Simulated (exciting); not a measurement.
# The Se K absorption edge of Lu₂SeO₂, electron and core hole interacting

Lu₂SeO₂, trigonal, space group P3̄m1 (No. 164), with a = 3.716 Å and c = 6.647 Å. The absorbing Se atom has six Lu at 2.90 Å, six O at 3.29 Å and six Se at 3.72 Å as nearest neighbours. The all-electron program exciting solved the Bethe–Salpeter equation for the Se K edge on LDA bands, with 38 empty bands on 4 × 4 × 2 k-points and a Lorentzian half width of 1.17 eV. The curves differ in how much of the interaction between the excited electron and the core hole they keep.

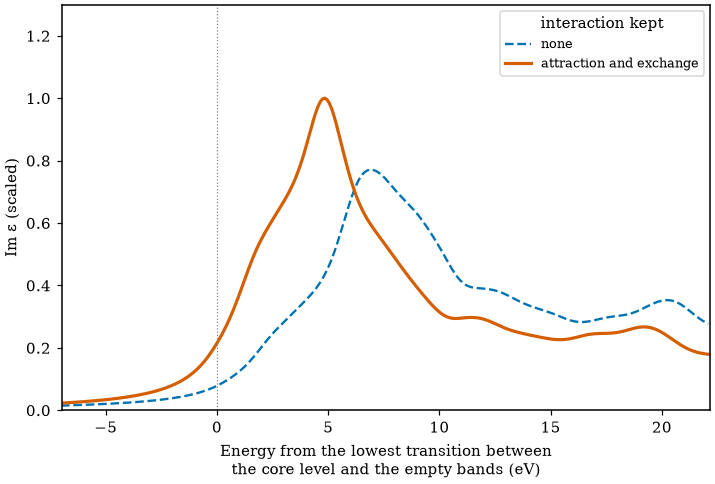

In the range drawn the curve without any interaction is highest at 6.9 eV, the one with the full interaction at 4.8 eV. Of the absorption drawn, the part below 3 eV rises from 8 to 19 %: the attraction between the electron and the hole moves weight down. The first bright line lies 0.2 eV above the plot's zero but 0.1 eV below the lowest transition that this mesh of k-points holds: the core hole attracts the electron, but whether it binds it this run doesn't tell. On 32 k-points such energies aren't converged. Leaving out the exchange part of the interaction changes the curve by at most 1 % of its height. With 32 k-points the small features at higher energy aren't all real. Absolute edge energies aren't given, since Kohn–Sham levels miss them by far. The structure is taken as given: this run doesn't tell whether it is the form that the compound takes at room conditions.

Unless a measurement is named, the values are calculated.

Wall times in the study that this comes from, which may hold more runs than are used here (exciting, LDA, LAPW, Lu2SeO2, 5 atoms), on shared hosts:

| run | k-mesh | empty bands | hardware | runs | wall time |
| --- | --- | --- | --- | --- | --- |
| SCF | 5×5×2 | – | 4 MPI ranks of Intel Xeon at 2.70GHz | 2 | 63 to 76 s each |
| core-level BSE | 4×4×2 | 38 | 4 MPI ranks of Intel Xeon at 2.70GHz | 1 | 16 min |
| independent-particle core spectrum, from stored matrix elements | 4×4×2 | 38 | 4 threads of Intel Xeon at 2.70GHz | 1 | 3 s |
| core-level BSE without exchange, from stored matrix elements | 4×4×2 | 38 | 4 threads of Intel Xeon at 2.70GHz | 1 | 15 s |

Each time is that of one step. Some steps read the files of earlier runs, which need not all be listed here.
